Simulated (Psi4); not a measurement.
**C2H6S (dimethyl sulfide): wB97X-V/cc-pVDZ**

What is the vertical singlet–triplet gap of C2H6S (dimethyl sulfide) at wB97X-V/cc-pVDZ? 

The results are computed with Psi4 1.11.

1 further run of the same task is left out (set aside as unsound or not needed).

**Experimental background.**

From NIST CCCBDB, for the gas: dipole moment 1.5 D.

How close the calculation comes is told below.

## Step 1: The structure to begin with

The species is C2H6S (9 atoms), meant as a singlet with charge 0. As SMILES, `CSC`. The coordinates come from a PBE0-D4/def2-TZVP relaxation.

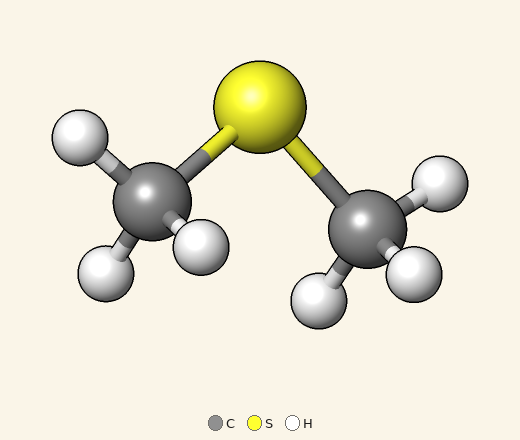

The structure, seen from a chosen angle (carbon grey, sulfur yellow, hydrogen white).

## Step 2: A single-point energy at wB97X-V/cc-pVDZ

Input file job.dat:

```
memory 1.6 GB

molecule {
  0 1
  C     -0.474900     1.046900    -0.732500
  S      0.826500    -0.185400    -0.836000
  C      0.522600    -1.063400     0.700100
  H     -1.461300     0.579200    -0.706700
  H     -0.404700     1.666000    -1.627400
  H     -0.347400     1.684100     0.145100
  H     -0.474300    -1.508800     0.710500
  H      1.262800    -1.861300     0.767400
  H      0.639300    -0.403800     1.562500
  symmetry c1
  no_reorient
  no_com
}

set {
  basis                cc-pVDZ
  puream               true
  e_convergence        1e-09
  d_convergence        1e-08
  scf_type             pk
  dft_radial_points    99
  dft_spherical_points 590
}

result = energy('wb97x-v')
print_variables()
```

Launch:

```sh
$ psi4 job.dat job.out -n 1
```

job.out:

```text
[...]
  Running in c1 symmetry.
[...]
  Nuclear repulsion =  111.397065897572247
[...]
  Multiplicity = 1
[...]
  Nalpha       = 17
  Nbeta        = 17
[...]
    Number of basis functions: 76
[...]
   @RKS iter   1:  -477.83005344069130   -4.12405e-01   5.45523e-03 ADIIS/DIIS
[...]
   @RKS iter  10:  -477.92736620495958   -1.17097e-11   3.65604e-09 DIIS
[...]
    Orbital Energies [Eh]
    ---------------------
    Doubly Occupied:
       1A    -88.858387     2A    -10.303167     3A    -10.303141
       4A     -8.026113     5A     -5.983478     6A     -5.979050
       7A     -5.971368     8A     -0.932946     9A     -0.834052
      10A     -0.715742    11A     -0.551081    12A     -0.549864
      13A     -0.530399    14A     -0.512576    15A     -0.461471
      16A     -0.407172    17A     -0.312952
[...]
  @RKS Final Energy:  -477.92736620495958
   => Energetics <=
    Nuclear Repulsion Energy =            111.3970658975722472
    One-Electron Energy =                -877.2645751942856123
    Two-Electron Energy =                 315.9271943789806869
    DFT Exchange-Correlation Energy =     -28.1235395358148921
    Empirical Dispersion Energy =           0.0000000000000000
    VV10 Nonlocal Energy =                  0.1364882485879806
    Total Energy =                       -477.9273662049595828
[...]
 Multipole Moments:
 ------------------------------------------------------------------------------------
     Multipole            Electronic (a.u.)      Nuclear  (a.u.)        Total (a.u.)
 ------------------------------------------------------------------------------------
 L = 1.  Multiply by 2.5417464519 to convert [e a0] to [Debye]
 Dipole X            :        -24.4710615           24.0460091           -0.4250524
 Dipole Y            :          5.5928836           -5.4991030            0.0937806
 Dipole Z            :         24.4695467          -24.0354266            0.4341201
 Magnitude           :                                                    0.6147557
[...]
```

It took 77 s on 1 thread of AMD EPYC 9R45 (Zen 5), shared host; peak memory 0.94 GiB.

## Step 3: The triplet at the same level

Input file c2h6s.xyz:

```xyz
9
C2H6S
C     -0.474900     1.046900    -0.732500
S      0.826500    -0.185400    -0.836000
C      0.522600    -1.063400     0.700100
H     -1.461300     0.579200    -0.706700
H     -0.404700     1.666000    -1.627400
H     -0.347400     1.684100     0.145100
H     -0.474300    -1.508800     0.710500
H      1.262800    -1.861300     0.767400
H      0.639300    -0.403800     1.562500
```

Input file c2h6s.py:

```python
import psi4

psi4.set_memory(1600000000)
psi4.set_num_threads(1)
psi4.core.set_output_file('c2h6s.out', False)

with open('c2h6s.xyz') as f:
    atoms = ''.join(f.readlines()[2:])
molecule = psi4.geometry('0 3\n' + atoms + 'symmetry c1')

psi4.set_options({
    'basis': 'cc-pVDZ',
    'reference': 'uks',
    'puream': True,
    'e_convergence': 1e-09,
    'd_convergence': 1e-08,
    'scf_type': 'pk',
    'dft_radial_points': 99,
    'dft_spherical_points': 590,
    'maxiter': 200,
})

e_tot, wfn = psi4.energy("WB97X-V", molecule=molecule, return_wfn=True)
print(f'total energy {e_tot:.8f} hartree = {e_tot * 27.211386:.5f} eV')
for k, v in sorted(psi4.core.scalar_variables().items()):
    print(f'{k:45s} {v:18.10f}')
```

Launch:

```sh
$ python c2h6s.py
```

c2h6s.out:

```text
[...]
  Running in c1 symmetry.
[...]
  Nuclear repulsion =  111.397065897572247
[...]
  Multiplicity = 3
[...]
  Nalpha       = 18
  Nbeta        = 16
[...]
    Number of basis functions: 76
[...]
   @UKS iter   1:  -477.58461917662783   -1.66971e-01   6.37750e-03 ADIIS/DIIS
[...]
   @UKS iter  13:  -477.71715277511129   -3.86535e-12   5.31431e-09 DIIS
[...]
   @S^2 Observed:                2.004863724E+00
[...]
    Orbital Energies [Eh]
    ---------------------
    Alpha Occupied:
       1A    -88.929184     2A    -10.282272     3A    -10.282237
       4A     -8.087703     5A     -6.049462     6A     -6.039075
       7A     -6.037135     8A     -0.964418     9A     -0.839585
      10A     -0.742280    11A     -0.567739    12A     -0.552416
      13A     -0.545883    14A     -0.518427    15A     -0.471928
      16A     -0.442709    17A     -0.385126    18A     -0.106640
    Alpha Virtual:
      19A      0.136529    20A      0.164236    21A      0.195859
      22A      0.197242    23A      0.213061    24A      0.232933
      25A      0.240665    26A      0.434713    27A      0.471830
[...]
  @UKS Final Energy:  -477.71715277511129
   => Energetics <=
    Nuclear Repulsion Energy =            111.3970658975722472
    One-Electron Energy =                -876.3792605311339230
    Two-Electron Energy =                 315.2469976226945505
    DFT Exchange-Correlation Energy =     -28.1183141689530629
    Empirical Dispersion Energy =           0.0000000000000000
    VV10 Nonlocal Energy =                  0.1363584047089238
    Total Energy =                       -477.7171527751112876
[...]
 Multipole Moments:
 ------------------------------------------------------------------------------------
     Multipole            Electronic (a.u.)      Nuclear  (a.u.)        Total (a.u.)
 ------------------------------------------------------------------------------------
 L = 1.  Multiply by 2.5417464519 to convert [e a0] to [Debye]
 Dipole X            :          2.7792307           -3.1025308           -0.3233002
 Dipole Y            :         -0.6134549            0.6846892            0.0712343
 Dipole Z            :         -2.8385828            3.1688697            0.3302869
 Magnitude           :                                                    0.4676396
[...]
```

The script printed:

```text
total energy -477.71715278 hartree = -12999.34584 eV
CURRENT ENERGY                                   -477.7171527751
CURRENT REFERENCE ENERGY                         -477.7171527751
DD SOLVATION ENERGY                                 0.0000000000
DFT FUNCTIONAL TOTAL ENERGY                      -477.7171527751
DFT TOTAL ENERGY                                 -477.7171527751
DFT VV10 ENERGY                                     0.1363584047
DFT XC ENERGY                                     -28.1183141690
GRID ELECTRONS ALPHA                               18.0000002517
GRID ELECTRONS BETA                                16.0000003801
GRID ELECTRONS TOTAL                               34.0000006318
NUCLEAR REPULSION ENERGY                          111.3970658976
ONE-ELECTRON ENERGY                              -876.3792605311
PCM POLARIZATION ENERGY                             0.0000000000
PE ENERGY                                           0.0000000000
SCF ITERATION ENERGY                             -477.7171527751
SCF ITERATIONS                                     13.0000000000
SCF TOTAL ENERGY                                 -477.7171527751
TWO-ELECTRON ENERGY                               315.2469976227
XC GRID RADIAL POINTS                              99.0000000000
XC GRID SPHERICAL POINTS                          590.0000000000
XC GRID TOTAL POINTS                           495076.0000000000
```

Run time: 1.7 min. Hardware: 1 thread of AMD EPYC 9R45 (Zen 5), shared host; peak memory 0.93 GiB.

## Step 4: Results

At wB97X-V/cc-pVDZ:

| quantity | value |
| --- | --- |
| singlet: total energy | -477.92737 Eh |
| singlet: dipole moment | 1.56 D |
| singlet: HOMO energy | -8.52 eV |
| singlet: LUMO energy | 3.78 eV |
| singlet: HOMO–LUMO gap | 12.29 eV |
| triplet: total energy | -477.71715 Eh |
| triplet: dipole moment | 1.19 D |
| triplet: HOMO energy (highest over α and β) | -2.90 eV |
| triplet: LUMO energy (lowest over α and β) | -1.82 eV |
| triplet: ⟨S²⟩ | 2.005 |
| vertical energy of the triplet above the singlet | 5.720 eV |

In words: At this shape the triplet lies 5.72 eV (552 kJ/mol) above the singlet. At wB97X-V/cc-pVDZ: The measured dipole moment is 1.50 D (NIST CCCBDB); the computed value is 0.06 D (4 %) too high.
